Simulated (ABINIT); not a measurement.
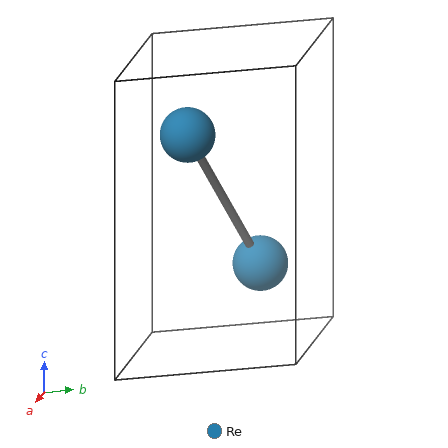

System: Re, space group P6_3/mmc (No. 194). The picture shows the conventional cell.

Input file:
```
# Datasets: one volume each
ndtset 7
getwfk -1
scalecart1 3*0.9795861087
scalecart2 3*0.9864848297
scalecart3 3*0.9932883884
scalecart4 3*1.0000000000
scalecart5 3*1.0066227096
scalecart6 3*1.0131594038
scalecart7 3*1.0196128224

# Pseudopotentials
pp_dirpath "./"
pseudos "Re.GGA_PBE-JTH.xml"

# Structure
acell 5.2171558849 5.2171558849 8.4247770088
rprim
     1.0000000000     0.0000000000     0.0000000000
    -0.5000000000     0.8660254038     0.0000000000
     0.0000000000     0.0000000000     1.0000000000
ntypat 1
znucl 75
natom 2
typat 1 1
xred
     0.6666666667     0.3333333333     0.7500000000
     0.3333333333     0.6666666667     0.2500000000

# Plane-wave basis
ecut 17.0
pawecutdg 34.0

# k points
kptopt 1
ngkpt 11 11 6
nshiftk 1
shiftk 0.0 0.0 0.0

# Exchange and correlation
ixc 11

# Bands and occupations
nband 19
occopt 3
tsmear 0.05 eV

# SCF cycle
nstep 100
tolvrs 1.0e-9

# Output
iomode 3
prtwf 1
prtden 0
prteig 0
prtebands 0
```

Launched with:
```bash
abinit run.abi > log 2>&1
```

Calculation (ABINIT 10.8.3): plane-wave DFT, no spin polarisation; energies at scaled volumes of the given cell, shape and fractions fixed, counted from the fit's minimum, third-order Birch-Murnaghan fit. Level: PBE.

k mesh 11×11×6; occupations Fermi–Dirac; smearing width 0.05 eV; potentials JTH PAW PBE v2.0; wave cutoff 462.6 eV; program settings ecut fine grid 925.187 eV.

Describe the result: the energy against volume. The volume takes the values 13.83, 14.13, 14.42, 14.71, 15.01, 15.30, 15.60 Å³/atom.

A third-order Birch–Murnaghan fit gives V0 = 14.96 Å³/atom, B0 = 363 GPa and B′ = 4.2. The energy is 111 meV/atom at volume 13.83 Å³/atom and 28 meV/atom at 15.60 Å³/atom; the lowest computed point is at volume 15.01 Å³/atom (0 meV/atom).

```json
{"volume (Å³/atom)": "13.83", "energy (meV/atom)": "111"}
{"volume (Å³/atom)": "14.13", "energy (meV/atom)": "59"}
{"volume (Å³/atom)": "14.42", "energy (meV/atom)": "24"}
{"volume (Å³/atom)": "14.71", "energy (meV/atom)": "5"}
{"volume (Å³/atom)": "15.01", "energy (meV/atom)": "0"}
{"volume (Å³/atom)": "15.30", "energy (meV/atom)": "9"}
{"volume (Å³/atom)": "15.60", "energy (meV/atom)": "28"}
```

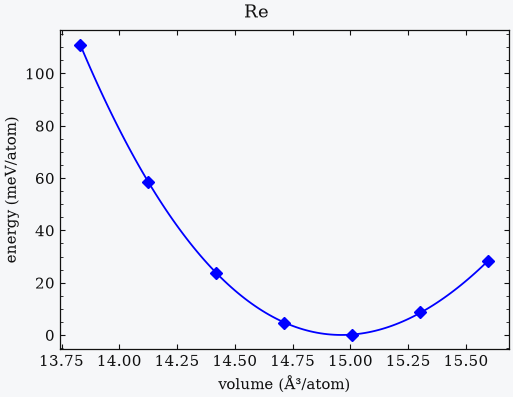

Note: pressures at fixed basis lie under the slope of the energies; the cutoff is too low for a sound stress, which is left out; shape and atomic fractions are frozen while scaling, which makes layered, chain and framework solids too stiff.

Time and hardware: the PBE equation of state behind this (2 atoms in its input) took 2.2 min (wall time) on one thread of Arm Neoverse V1. The host was shared with other jobs.
